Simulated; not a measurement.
# AlGe+ (singlet): correlated methods under varied settings at distance Ge1–Al2 = 2.443 Å

Aim: run AlGe+ (singlet) at one geometry under a spread of methods and options, and see what each costs and gives.

Program: an electronic-structure code, Gaussian basis. Level of theory: the settings change from run to run. These are calculated values, not measurements.

17 further runs of the same task are left out: 15 that didn't finish, 2 set aside as unsound or not needed.

## (1) What is computed

The geometry derives from a PBE0/def2-TZVP stationary point (not a proven minimum). One bond is set to the value named and the two fragments are kept rigid. No spin-orbit coupling is included. The filled d shell of Ge may be among the frozen orbitals whatever the setting's name suggests; the logs give the count.

2 atoms, charge 1, spin multiplicity 1.

Atoms are counted from 1 here; the program's logs count them from 0.

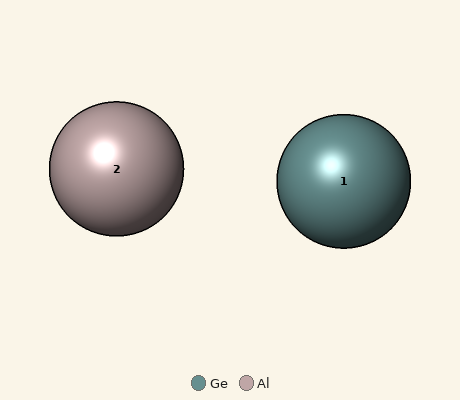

The structure; germanium teal, aluminium light grey; atoms are numbered from 1 in the order of the file.

As a file:

| atom | x (Å) | y (Å) | z (Å) |
| --- | --- | --- | --- |
| Ge1 | 0.0000 | 0.0000 | 0.0000 |
| Al2 | 0.0000 | 0.0000 | 2.4430 |

## (2) CCSD/STO-3G

Contents of in.yaml:

```yaml
crystal:
  periodic: [false, false, false]
  atoms:
    - {symbol: Ge, position_ang: [0.000000, 0.000000, 0.000000]}
    - {symbol: Al, position_ang: [0.000000, 0.000000, 2.443000]}
basis:
  gaussian: {orbitals: STO-3G}
total_charge: 1
magnetization: {spin_polarized: false}
hamiltonian: {xc: {name: r2SCAN}}
correlation: {method: ccsd, electrons: outside_noble_gas}
```

On the command line:

```bash
$ dft run in.yaml --threads 1 --pin off --events-out ev --progress --plain --max-ram 2393MiB
```

What it wrote, cut to the lines that bear on the results:

```text
Functional definition: r2SCAN
  name "r2SCAN"
  cite "Furness, Kaplan, Ning, Perdew & Sun, J. Phys. Chem. Lett. 11, 8208 (2020) doi:10.1021/acs.jpclett.0c02405"
  cite "Furness, Kaplan, Ning, Perdew & Sun, J. Phys. Chem. Lett. 11, 9248 (2020) doi:10.1021/acs.jpclett.0c03077"
  parent r2scan
[...]
262 factors; integrals over basis functions are off by at most 9.6e-5 eV
[...]
mean field -62374.15943417 eV, -2292.2080804820 hartree, gradient 1.4e-6 eV, S^2 0.000000; 9 other end points of the search recorded, 0 dependent functions left out; unrestricted orbitals would lower it
unrestricted determinant -62328.59218801 eV, -2290.5335150722 hartree, S^2 1.0371
19 core orbitals not correlated: weight in the atoms' cores, before any rotation towards them, 0.958 or more for the frozen orbitals, at most 0.004 for the correlated occupied ones
reference -62325.51633155 eV, -2290.4204794321 hartree; 3, 3 occupied and 5, 5 virtual orbitals, 262 factors
second order -1.52428386 eV of doubles, -0.16709305 eV of singles
cycle   1  -2.08394029 eV  change   -3.9e-1 eV  update   1.0e-1
[...]
cycle  23  -3.07052556 eV  change   -4.3e-6 eV  update   2.3e-6
WARN: the results are in doubt because among natural orbitals full CI differs from the method by -0.167 eV
WARN: the method's energy lies above the unrestricted determinant's, so it is not that of the lowest state
Total energy: -62328.58685711 eV, -2290.5333191653 hartree
In doubt: among natural orbitals full CI differs from the method by -0.167 eV
```

Wall time 9.5 s (1 thread of Arm Neoverse V1, shared host).

From the report: correlation -3.0705 eV; T1 0.060; largest double amplitude 1.38. The orbitals are Kohn-Sham ones, so correlation energy and T1 don't compare with those on Hartree-Fock orbitals. The program marks this result as in doubt; its last lines say why.

## (3) NEVPT2(4,4)/6-31G*

Contents of in.yaml:

```yaml
crystal:
  periodic: [false, false, false]
  atoms:
    - {symbol: Ge, position_ang: [0.000000, 0.000000, 0.000000]}
    - {symbol: Al, position_ang: [0.000000, 0.000000, 2.443000]}
basis:
  gaussian: {orbitals: "6-31G*"}
total_charge: 1
correlation: {method: sc_nevpt2, electrons: valence, active_space: {window: {electrons: 4, orbitals: 4}}}
```

Launched as before.

What it wrote, cut to the lines that bear on the results:

```text
Functional definition: HF
  name "HF"
  cite "Fock, Z. Phys. 61, 126 (1930) doi:10.1007/BF01340294"
  parent pbe
[...]
475 factors; integrals over basis functions are off by at most 1.1e-3 eV
[...]
mean field -63039.00658126 eV, -2316.6407624879 hartree, gradient 3.9e-6 eV, S^2 0.000000; 11 other end points of the search recorded, 0 dependent functions left out; unrestricted orbitals would lower it
reference -63038.91577727 eV, -2316.6374255031 hartree; 22, 22 occupied and 32, 32 virtual orbitals, 475 factors
state -63040.27880280 eV, -2316.6875157673 hartree
state -63040.27880280 eV, -2316.6875157673 hartree; corrected -63046.78185698 eV, -2316.9264986004 hartree
state -63039.83772030 eV, -2316.6713062843 hartree
state -63039.83772030 eV, -2316.6713062843 hartree; corrected -63046.20737553 eV, -2316.9053867964 hartree
state -63040.27880280 eV, -2316.6875157673 hartree; corrected -63046.78185698 eV, -2316.9264986004 hartree
[...]
Total energy: -63046.78185698 eV, -2316.9264986004 hartree
```

Run time: 14 s. Hardware: 1 thread of Arm Neoverse V1, shared host.

From the report: 18 determinants; active occupations 1.96, 1.00, 1.00, 0.04.

## (4) MRCISD+Q(6,5)/STO-3G

Contents of in.yaml:

```yaml
crystal:
  periodic: [false, false, false]
  atoms:
    - {symbol: Ge, position_ang: [0.000000, 0.000000, 0.000000]}
    - {symbol: Al, position_ang: [0.000000, 0.000000, 2.443000]}
basis:
  gaussian: {orbitals: STO-3G}
total_charge: 1
correlation: {method: fic_mrcisd_q, electrons: all, active_space: {window: {electrons: 6, orbitals: 5}}}
```

Launched as before.

What it wrote, cut to the lines that bear on the results:

```text
Functional definition: HF
  name "HF"
  cite "Fock, Z. Phys. 61, 126 (1930) doi:10.1007/BF01340294"
  parent pbe
[...]
262 factors; integrals over basis functions are off by at most 9.6e-5 eV
[...]
mean field -62327.26943305 eV, -2290.4849047239 hartree, gradient 2.7e-6 eV, S^2 0.000000; 9 other end points of the search recorded, 0 dependent functions left out; unrestricted orbitals would lower it
reference -62327.26943305 eV, -2290.4849047239 hartree; 22, 22 occupied and 5, 5 virtual orbitals, 262 factors
state -62328.59609024 eV, -2290.5336584767 hartree
contracted CI cycle   1: correlation 0.00000000 eV, 0.0000000000 hartree, residual 7.54e0 eV
contracted CI cycle   2: correlation -0.96797217 eV, -0.0355723213 hartree, residual 3.62e0 eV
contracted CI cycle   3: correlation -1.13290658 eV, -0.0416335490 hartree, residual 8.87e-1 eV
[...]
contracted CI cycle   4: correlation -1.30450279 eV, -0.0479395932 hartree, residual 4.83e-1 eV
contracted CI cycle   5: correlation -1.30886232 eV, -0.0480998031 hartree, residual 2.67e-1 eV
contracted CI cycle   6: correlation -1.31018080 eV, -0.0481482562 hartree, residual 1.17e-1 eV
contracted CI cycle   7: correlation -1.31047182 eV, -0.0481589510 hartree, residual 7.80e-2 eV
contracted CI cycle   8: correlation -1.31057126 eV, -0.0481626056 hartree, residual 3.17e-2 eV
contracted CI cycle   9: correlation -1.31058714 eV, -0.0481631890 hartree, residual 1.38e-2 eV
contracted CI cycle  10: correlation -1.31058989 eV, -0.0481632900 hartree, residual 4.98e-3 eV
contracted CI cycle  11: correlation -1.31059020 eV, -0.0481633014 hartree, residual 1.43e-3 eV
state -62328.07162575 eV, -2290.5143847620 hartree; corrected -62329.47696781 eV, -2290.5660301302 hartree
state -62328.59609024 eV, -2290.5336584767 hartree; corrected -62329.80660412 eV, -2290.5781440410 hartree
[...]
Total energy: -62329.80660412 eV, -2290.5781440410 hartree
```

It took 2.4 s on 1 thread of Arm Neoverse V1, shared host.

From the report: 48 determinants; active occupations 2.00, 1.97, 1.00, 1.00, 0.03.

## (5) CCSDT(Q)/cc-pVDZ

Contents of in.yaml:

```yaml
crystal:
  periodic: [false, false, false]
  atoms:
    - {symbol: Ge, position_ang: [0.000000, 0.000000, 0.000000]}
    - {symbol: Al, position_ang: [0.000000, 0.000000, 2.443000]}
basis:
  gaussian: {orbitals: cc-pVDZ}
total_charge: 1
magnetization: {spin_polarized: false}
hamiltonian: {xc: {name: B3LYP}, pseudopotentials: {relativity: scalar}}
correlation: {method: ccsdt_q, electrons: valence}
scf: {lower_state_search: off}
```

The command is unchanged.

What it wrote, cut to the lines that bear on the results:

```text
Functional definition: B3LYP
  name "B3LYP"
  cite "Stephens, Devlin, Chabalowski & Frisch, J. Phys. Chem. 98, 11623 (1994) doi:10.1021/j100096a001"
  cite "Becke, Phys. Rev. A 38, 3098 (1988) doi:10.1103/PhysRevA.38.3098"
  cite "Lee, Yang & Parr, Phys. Rev. B 37, 785 (1988) doi:10.1103/PhysRevB.37.785"
  cite "Vosko, Wilk & Nusair, Can. J. Phys. 58, 1200 (1980) doi:10.1139/p80-159"
[...]
848 factors; integrals over basis functions are off by at most 9.5e-8 eV
[...]
mean field -63582.23962023 eV, -2336.6042084536 hartree, gradient 6.8e-6 eV, S^2 0.000000; 0 other end points of the search recorded, 0 dependent functions left out
14 core orbitals not correlated: weight in the atoms' cores, before any rotation towards them, 1.000 or more for the frozen orbitals, at most 0.000 for the correlated occupied ones
reference -63522.30026256 eV, -2334.4014776874 hartree; 8, 8 occupied and 23, 23 virtual orbitals, 848 factors
second order -3.48837479 eV of doubles, -0.27131412 eV of singles
cycle   1  -4.00622394 eV  change   -2.5e-1 eV  update   1.1e-1
[...]
cycle  28  -4.66672429 eV  change    5.2e-8 eV  update   5.2e-7
perturbative correction -0.07215422 eV, -0.0026516187 hartree
WARN: these amplitudes may be one of several solutions (largest doubles amplitude 0.56, level shift 0.00 eV)
Total energy: -63527.03914106 eV, -2334.5756282603 hartree
Relativity: scalar
Checks for a lower state left out: stability, starts, cluster_reference, orbital_swaps, neighbouring_geometries, increment
```

Wall time 9.5 s (1 thread of Arm Neoverse V1, shared host).

From the report: correlation -4.7389 eV; T1 0.012; largest double amplitude 0.56. The orbitals are Kohn-Sham ones, so correlation energy and T1 don't compare with those on Hartree-Fock orbitals. The report flags that the cluster equations may have other roots.

## (6) CCSD(T) on UHF/cc-pVDZ

Contents of in.yaml:

```yaml
crystal:
  periodic: [false, false, false]
  atoms:
    - {symbol: Ge, position_ang: [0.000000, 0.000000, 0.000000]}
    - {symbol: Al, position_ang: [0.000000, 0.000000, 2.443000]}
basis:
  gaussian: {orbitals: cc-pVDZ}
total_charge: 1
magnetization: {spin_polarized: true, initial_magnetization: 0}
correlation: {method: ccsd_t, electrons: outside_noble_gas}
accuracy: high
output: {forces: true}
```

Same command.

What it wrote, cut to the lines that bear on the results:

```text
Functional definition: HF
  name "HF"
  cite "Fock, Z. Phys. 61, 126 (1930) doi:10.1007/BF01340294"
  parent pbe
[...]
846 factors; integrals over basis functions are off by at most 4.4e-9 eV
[...]
mean field -63047.64490512 eV, -2316.9582150347 hartree, gradient 2.5e-8 eV, S^2 1.063850; 30 other end points of the search recorded, 0 dependent functions left out
determinant -63047.64490512 eV, -2316.9582150347 hartree, with singles and doubles -63050.34309837 eV, -2317.0573718077 hartree
determinant -63047.45709149 eV, -2316.9513130111 hartree, with singles and doubles -63050.22462645 eV, -2317.0530180448 hartree
determinant -63047.15002026 eV, -2316.9400283516 hartree, with singles and doubles -63050.24346265 eV, -2317.0537102626 hartree
determinant -63047.13112126 eV, -2316.9393338259 hartree, with singles and doubles -63050.26304182 eV, -2317.0544297837 hartree
[...]
19 core orbitals not correlated: weight in the atoms' cores, before any rotation towards them, 1.000 or more for the frozen orbitals, at most 0.000 for the correlated occupied ones
reference -63047.13112122 eV, -2316.9393338247 hartree; 3, 3 occupied and 23, 23 virtual orbitals, 846 factors
second order -2.31660436 eV of doubles, -0.00000000 eV of singles
cycle   1  -3.14428491 eV  change   -2.4e-7 eV  update   1.1e-4
[...]
cycle  23  -3.14428546 eV  change  -4.5e-10 eV  update  6.2e-10
perturbative correction -0.20457452 eV, -0.0075179751 hartree
WARN: the results are in doubt because among natural orbitals full CI differs from the method by +0.652 eV
[...]
Total energy: -63050.47998121 eV, -2317.0624021591 hartree
Atom 0 at     0.000000     0.000000     0.000000 Å, force     0.000000     0.000000    -0.566924 eV/Å
Atom 1 at     0.000000     0.000000     2.443000 Å, force    -0.000000    -0.000000     0.566924 eV/Å
Dipole moment:     0.000000     0.000000     0.944280 e Å
In doubt: among natural orbitals full CI differs from the method by +0.652 eV
```

Wall time 32 s (1 thread of Arm Neoverse V1, shared host).

From the report: ⟨S²⟩ of the determinant 1.018 (pure singlet: 0.00); correlation -3.3489 eV; T1 0.040; largest double amplitude 0.16. The determinant is far from a pure spin state, so its energy mixes those of several spin states (harmless only where they are near-degenerate, as at dissociation). The program marks this result as in doubt; its last lines say why.

[end of part 1 of 2]
